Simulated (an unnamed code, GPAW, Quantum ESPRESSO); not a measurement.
# Monolayer HgI2: surface electronic structure, part 7 of 8

Wanted: the bands by layer, the work function or ionisation potential, and valence spectra of monolayer HgI2. Spin–orbit coupling is left out of the bands unless a step names it.

unnamed code, Quantum ESPRESSO 7.5 and GPAW 26.7.0; DFT, LDA, plane-wave PAW, default files, scalar-relativistic (the session's first sound run).

So far. Step 3 (Relaxation): Moves this large partly reflect the lattice, which isn't this functional's own: the parent crystal stands at -1.4 GPa. Step 4 (Bands by layer): The largest force component on a free atom is 0.098 eV/Å. The relaxation held a dispersion term that this run leaves out, so the two needn't agree; the term doesn't enter the levels.

## 10. GPAW, plane waves

This step: DFT, LDA, PAW datasets of GPAW, plane waves, scalar-relativistic (GPAW 26.7.0).

GPAW, with its own PAW datasets and plane waves, is a further check on the main run's cell.

File run.py:

```python
import json
import numpy as np
from ase import Atoms
from ase.parallel import paropen
from gpaw import GPAW, PW, FermiDirac, Mixer, MixerDif, setup_paths

atoms = Atoms(['I', 'Hg', 'I'],
              cell=[[4.115637, 0.191156, -0.0], [1.902786, 3.654369, -0.0], [-0.0, -0.0, 18.704655]],
              scaled_positions=[[0.672304, 0.672304, 0.592643], [0.341301, 0.341301, 0.500013], [0.010294, 0.010294, 0.407382]],
              pbc=(True, True, True))
params = dict(mode=PW(420),
              xc='LDA',
              kpts={'size': (8, 8, 1), 'gamma': True},
              occupations=FermiDirac(0.02),
              nbands=-8,
              maxiter=200,
              txt='gs.txt',
              mixer=Mixer(0.05, 8, 80))
atoms.calc = calc = GPAW(**params)
atoms.get_potential_energy()
ef = calc.get_fermi_level()
nk, ns = len(calc.get_ibz_k_points()), calc.get_number_of_spins()
out = dict(free=atoms.get_potential_energy(force_consistent=True), ef=ef, nel=calc.get_number_of_electrons(), cell=atoms.cell[:], frac=atoms.get_scaled_positions(wrap=False),
           eig=[[calc.get_eigenvalues(k, s) for k in range(nk)] for s in range(ns)], forces=atoms.get_forces(apply_constraint=False))
out['v'] = calc.get_electrostatic_potential().mean(axis=(0, 1))
out['site_potential'] = calc.get_atomic_electrostatic_potentials()
dos = calc.dos(shift_fermi_level=False)
e = ef + np.arange(-30, 12, 0.05)
out['e'], out['dos'] = e - ef, dos.raw_dos(e, width=0.12)
kpts = [[0.5, 0.0, 0.0], [0.458333, 0.0, 0.0], [0.416667, 0.0, 0.0], [0.375, 0.0, 0.0], ..., [0.022727, -0.022727, 0.0]]  # list cut here
bands = calc.fixed_density(kpts=kpts, symmetry='off', txt='bands.txt', convergence={'bands': -2})
out['band_e'] = [[bands.get_eigenvalues(k, s) for k in range(len(kpts))] for s in range(ns)]
bands.write('bands.gpw', mode='all')
with paropen('out.json', 'w') as f:
    json.dump(out, f, default=lambda a: a.tolist())
```

The run is started by

```sh
$ OMP_NUM_THREADS=1 mpirun -n 8 gpaw python run.py > run.log
```

Log:

```text
__  _  _
 | _ |_)|_||  |
 |__||  | ||/\| - 26.7.0

units:  Angstrom and eV
cores:  8
OpenMP: True

Versions:

Paths:

Git-hashes:

OMP_NUM_THREADS: 1

Environment variables:
  GPAW_CPUPY:          False
  GPAW_DEBUG:          False
  GPAW_MPI_BACKEND:    cgpaw
  GPAW_MPI_OPTIONS:    None
  GPAW_NO_C_EXTENSION: False
  GPAW_NO_GPU_MPI:     False
  GPAW_TRACE:          False
  GPAW_USE_GPUS:       False

Input parameters:
  mode=PW(ecut=420.0),
  kpts=MonkhorstPack(size=(8, 8, 1), gamma=True),
  maxiter=200,
  mixer=Pulay(name='pulay', nmaxold=8, beta=0.05, weight=80, sigma=0.015, g_ss=None),
  nbands=-8,
  occupations=Occupations(name='fermi-dirac', width=0.02, fixmagmom=False),
  xc=XC(name='LDA')

Diagonalizing LCAO Hamiltonian
Converting LCAO to pw mode

                   I

             Hg

       I

Atoms  # Å, Bohr magnetons
|   | symbol |        x |        y |         z |    initial magnetic moments |
|---|--------|----------|----------|-----------|-----------------------------|
| 0 |      I | 4.046210 | 2.585362 | 11.085183 | ( 0.0000,  0.0000,  0.0000) |
| 1 |     Hg | 2.054094 | 1.312482 |  9.352571 | ( 0.0000,  0.0000,  0.0000) |
| 2 |      I | 0.061954 | 0.039586 |  7.619940 | ( 0.0000,  0.0000,  0.0000) |

Unit cell  # Å
| periodic |         x |         y |         z |   lengths |    angles |
|----------|-----------|-----------|-----------|-----------|-----------|
|      yes |  4.115637 |  0.191156 | -0.000000 |  4.120074 | 90.000000 |
|      yes |  1.902786 |  3.654369 | -0.000000 |  4.120074 | 90.000000 |
|      yes | -0.000000 | -0.000000 | 18.704655 | 18.704655 | 59.835285 |

Number of symmetries: 1
Symmetry operations  # r_c * U_cc + t_c -> r_c
|   | kind |            matrix            |
|---|------|------------------------------|
| 0 |  E   |  1, 0, 0,  0, 1, 0,  0, 0, 1 |

BZ-sampling:
  Number of BZ points: 64
  Number of IBZ points: 34

  Monkhorst-Pack size: [8, 8, 1]
  Monkhorst-Pack shift: [0.0625, 0.0625, 0.0]

K-points  # in reciprocal-cell coordinates
|     |                                coordinates |     weight |
|-----|--------------------------------------------|------------|
|   0 | (  0.00000000,   0.00000000,   0.00000000) | 0.01562500 |
|   1 | (  0.00000000,   0.12500000,   0.00000000) | 0.03125000 |
|   2 | (  0.00000000,   0.25000000,   0.00000000) | 0.03125000 |
|   3 | (  0.00000000,   0.37500000,   0.00000000) | 0.03125000 |
|   4 | (  0.00000000,   0.50000000,   0.00000000) | 0.01562500 |
|   5 | (  0.12500000,  -0.37500000,   0.00000000) | 0.03125000 |
|   6 | (  0.12500000,  -0.25000000,   0.00000000) | 0.03125000 |
|   7 | (  0.12500000,  -0.12500000,   0.00000000) | 0.03125000 |
|   8 | (  0.12500000,   0.00000000,   0.00000000) | 0.03125000 |
|   9 | (  0.12500000,   0.12500000,   0.00000000) | 0.03125000 |
| ... |                                            |            |
|  33 | (  0.50000000,   0.50000000,   0.00000000) | 0.01562500 |

Plane wave coefficients: 5390
Cutoff: 420.0 eV

Spin-components: 1 (collinear spins)
Bands:           24
Projectors:      16
Spin-degeneracy: 2
Datatype:        complex128

  Storage: CPU
  Wave functions: 69_392_640 bytes (8_674_080 per core)
  Projectors: 66_501_280 bytes (8_312_660 per core)

Parallelization:
  kpt:    4
  domain: 2
  band:   1

Density:
  Valence electrons: 32.0
  Components: 1
  Grid points: [20 20 90]
  Charge: 0.0  # |e|

Potential:
  Grid points: [20 20 90]

species:
  I:
    name:    Iodine
    Z:       53.0
    valence: 7
    core:    46
    charge:  0.0  # [|e|]
    file:    I.LDA.gz
    compensation charges:
      type: gauss
      rc: 0.37  # [Å]
      lmax: 2
    cutoffs:
      filter: 2.06  # [Å]
      core: 2.90  # [Å]
    projectors
    | kind |    occ | energy [eV] | rcut [Å] |
    |------|--------|-------------|----------|
    |   5s |  2.000 |     -17.626 |    1.164 |
    |   5p |  5.000 |      -7.241 |    1.164 |
    |    s |        |       9.585 |    1.164 |
    |    p |        |      19.970 |    1.164 |
    |    d |        |       0.000 |    1.164 |

    Using partial waves for I as LCAO basis

  Hg:
    name:    Mercury
    Z:       80.0
    valence: 18
    core:    62
    charge:  0.0  # [|e|]
    file:    Hg.LDA.gz
    compensation charges:
      type: gauss
      rc: 0.41  # [Å]
      lmax: 2
    cutoffs:
      filter: 2.17  # [Å]
      core: 2.06  # [Å]
    projectors
    | kind |    occ | energy [eV] | rcut [Å] |
    |------|--------|-------------|----------|
    |   6s |  2.000 |      -7.094 |    1.307 |
    |   5p |  6.000 |     -66.817 |    1.291 |
    |   6p |  0.000 |      -1.195 |    1.291 |
    |   5d | 10.000 |     -10.099 |    1.302 |
    |    s |        |      20.118 |    1.307 |
    |    d |        |      17.112 |    1.302 |

    Using partial waves for Hg as LCAO basis

Reference energy: -919631.931537  # eV

eigensolver:
  PPCG
  Converge bands: occupied
  niter=2

density mixing:
  Pulay-Mixer
  Linear mixing parameters: 0.05
  Old densities: 8
  Fourier metric: weight=80, sigma=0.015

occupation numbers:
  Fermi-Dirac:
    width: 0.0200  # eV

poisson solver:
  ecut: 3360.0  # eV

xc functional:
  name: None

convergence criteria:
- Maximum [total energy] change in last 3 cyles: 0.0005 eV / valence electron
- Maximum integral of absolute [dens]ity change: 0.0001 electrons / valence electron
- Maximum integral of absolute [eigenst]ate change: 4e-08 eV^2 / valence electron
maximum number of iterations: 200

SCF iterations
|iter     |      energy | eigst |  dens |
|---------|-------------|-------|-------|
|iter:   1|   -6.500389 | -0.32 |       |
|iter:   2|   -6.431087 | -1.72 | -1.45 |
|iter:   3|   -6.264899 | -1.80 | -1.50 |
|iter:   4|   -6.265515 | -2.84 | -1.69 |
|iter:   5|   -6.282831 | -2.50 | -1.66 |
|iter:   6|   -6.290267 | -3.28 | -2.14 |
|iter:   7|   -6.289680c| -3.56 | -2.54 |
|iter:   8|   -6.289664c| -4.45 | -3.25 |
|iter:   9|   -6.289824c| -4.73 | -3.39 |
|iter:  10|   -6.289933c| -5.01 | -3.63 |
|iter:  11|   -6.289934c| -5.62 | -3.59 |
|iter:  12|   -6.289935c| -6.22 | -4.22c|
|iter:  13|   -6.289937c| -6.40 | -4.22c|
|iter:  14|   -6.289937c| -6.83 | -4.34c|
|iter:  15|   -6.289937c| -7.40c| -5.01c|

Converged in 15 steps
Energy contributions relative to reference atoms: (reference = -919631.931537)

Energy contributions:
  Kinetic:          36.556471
  Coulomb:         -29.712378
  Zero:             -2.270339
  External:          0.000000
  Xc:              -10.863692
  Entropy:          -0.000000
  Spinorbit:         0.000000
  ----------------------------
  Free energy:      -6.289937
  Extrapolated:     -6.289937

dipole moment: (-27.628101, -17.653221, 0.000180)  # |e|*Ang

Fermi level: -1.619
Eigenvalues  # (at kpt = [0.000, 0.000, 0.000])
| band index |      eig [eV] | occ [0-2] |
|------------|---------------|-----------|
|          0 |       -65.111 |     2.000 |
|        ... |               |           |
|          8 |        -8.632 |     2.000 |
|          9 |        -8.629 |     2.000 |
|         10 |        -6.732 |     2.000 |
|         11 |        -3.961 |     2.000 |
|         12 |        -3.106 |     2.000 |
|         13 |        -3.050 |     2.000 |
|         14 |        -2.381 |     2.000 |
|         15 |        -2.377 |     2.000 |
|         16 |        -0.415 |     0.000 |
|         17 |         1.715 |     0.000 |
|         18 |         3.180 |     0.000 |
|         19 |         3.183 |     0.000 |
|         20 |         3.735 |     0.000 |
|         21 |         3.748 |     0.000 |
|         22 |         4.243 |     0.000 |
|         23 |         5.332 |     0.000 |

Gap: 1.267 eV
Transition (v -> c):
  (s=0, k=0, n=15, [0.00, 0.00, 0.00]) -> (s=0, k=4, n=16, [0.00, 0.50, 0.00])
Direct/indirect transitions are different
Direct gap: 1.580 eV
Transition at: (s=0, k=33, n=15, [0.50, 0.50, 0.00])

Forces  # eV/Ang
|        x |        y |        z |
|----------|----------|----------|
|  0.00801 |  0.00511 |  0.16514 |  # I    0
| -0.00002 | -0.00002 | -0.00009 |  # Hg   1
| -0.00798 | -0.00510 | -0.16523 |  # I    2

```

Numbers from this step:

```yaml
free_energy: -6.290 eV
fermi_energy: -1.619 eV
gap_on_the_k_mesh: 1.267 eV
ionisation_potential_upper_face: 5.964 eV
upper_vacuum_level_less_the_lowest_empty_level_kohn_sham_affinity: 4.697 eV
ionisation_potential_lower_face: 5.964 eV
```

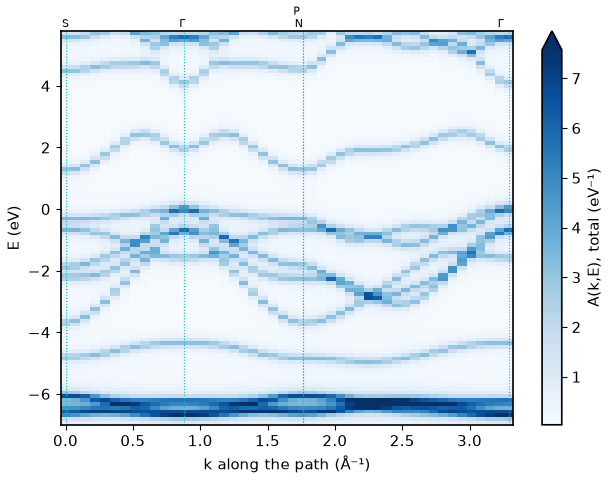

A(k,E), total over k along the path and E. Zero: valence-band maximum.

Peaks of A(k,E) at the labelled points: for each region the eleven nearest the zero at most, each over 6 % of that point's highest, and the highest may be left out; weight and spread sum the levels within three half widths or 0.3 eV, so near peaks share levels. Peaks of the spectral function, the first 40 of 116 rows:

```tsv
point	weight on	E (eV)	A (1/eV)	weight near the peak	rms spread of levels (eV)
S	total	-6.08	6.645	2	0.019
S	total	-4.8	3.292	1	0
S	total	-3.68	3.252	1	0
S	total	-2.2	3.478	1	0
S	total	-1.86	3.472	1	0
S	total	-0.66	3.453	1	0
S	total	-0.32	3.468	1	0
S	total	1.26	3.198	1	0
S	total	4.5	3.23	1	0
S	total	5.6	3.347	1	0
S	top	-6.06	0.422	0.116	0.008
S	top	-4.8	0.598	0.182	0
S	top	-3.68	1.051	0.326	0
S	top	-2.2	1.056	0.302	0
S	top	-1.86	1.136	0.33	0
S	top	-0.66	1.113	0.316	0
S	top	-0.32	1.413	0.416	0
S	top	1.26	0.798	0.249	0
S	top	4.5	0.936	0.29	0
S	top	5.6	1.118	0.336	0
S	middle	-6.42	2.186	1.48	0.097
S	middle	-6.08	4.423	1.361	0.018
S	middle	-4.8	1.378	0.418	0
S	middle	-3.68	0.448	0.132	0
S	middle	-2.2	0.644	0.19	0
S	middle	-1.86	0.43	0.117	0
S	middle	-0.68	0.411	0.124	0
S	middle	1.26	1.008	0.317	0
S	middle	4.5	0.577	0.178	0
S	middle	5.6	0.523	0.154	0
Γ	total	-6.66	8.102	3	0.055
Γ	total	-6.26	6.988	2	0.001
Γ	total	-4.36	3.22	1	0
Γ	total	-1.58	3.305	1	0
Γ	total	-0.7	6.095	2	0.028
Γ	total	0	6.523	2	0.002
Γ	total	1.96	3.226	1	0
Γ	total	4.1	3.232	1	0
Γ	total	5.56	6.585	2	0.001
Γ	top	-6.64	0.439	0.179	0.058
```

From the valence-band maximum. Planar mean, electrostatic potential against z:

```tsv
z (Å)	planar mean, electrostatic potential (eV)
0	5.96
2	5.96
4	5.96
6	5.50
8	-8.29
10	-2.46
12	2.37
14	5.95
16	5.96
18	5.96
```

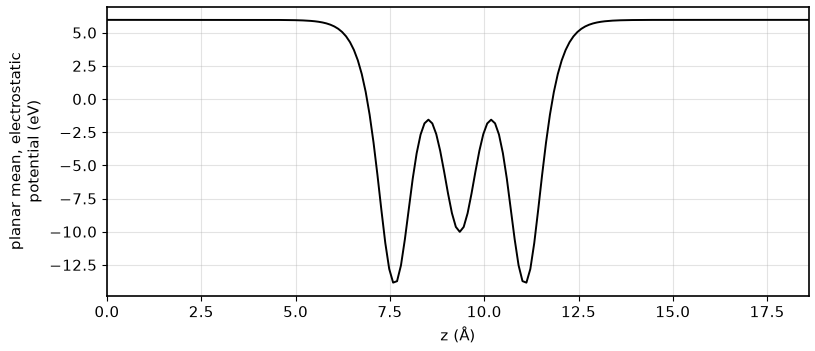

Planar mean, electrostatic potential against z.

The DOS has structure finer than the step of the table below, so its rows give means over 1 eV, whole bins alone (the curve runs from -14.1 to 6.31 eV). Peaks (eV: height): -12.1: 11.0, -6.3: 17.3, -4.8: 4.49, -2.2: 5.31, -0.6: 6.87, 2.1: 2.66, 5.7: 6.35.

DOS against E, zero at the valence-band maximum; means over each step:

```tsv
E (eV)	DOS (states/eV/cell)
-13	0.483
-12	3.52
-11	0
-10	0
-9	0
-8	0
-7	3.31
-6	6.69
-5	1.64
-4	0.576
-3	1.65
-2	3.21
-1	3.77
0	1.15
1	0.171
2	1.74
3	0.0909
4	0.0996
5	2.20
```

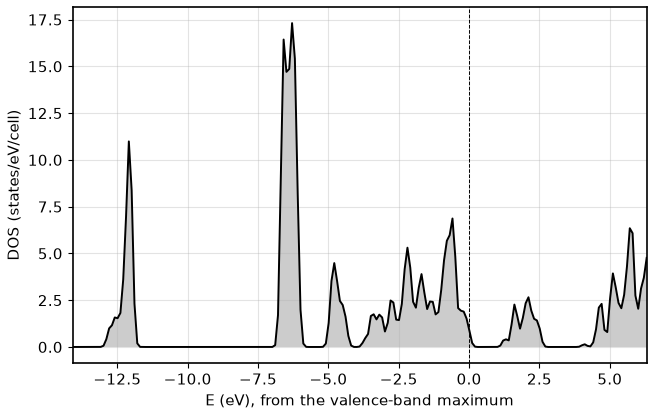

DOS, plotted against E.

Levels are drawn here with a half width of 0.1 eV, so heights of A(k,E) don't compare between steps with other widths.

(Continued in part 8 of 8.)

[Logs are printed without paths, hosts, clocks, repeated set-up lines and the standing remarks that a program may print on its own settings, such as how far it seeks lower states.]

[Hosts, paths, dates, database ids (printed as entryN), source tags and the programs' standing remarks are cut or masked in the printed files.]

[Maps of the electrostatic potential energy from the unnamed code leave out the sawtooth potential of an applied field or a dipole correction, so their vacuum need not be flat; work functions include it.]
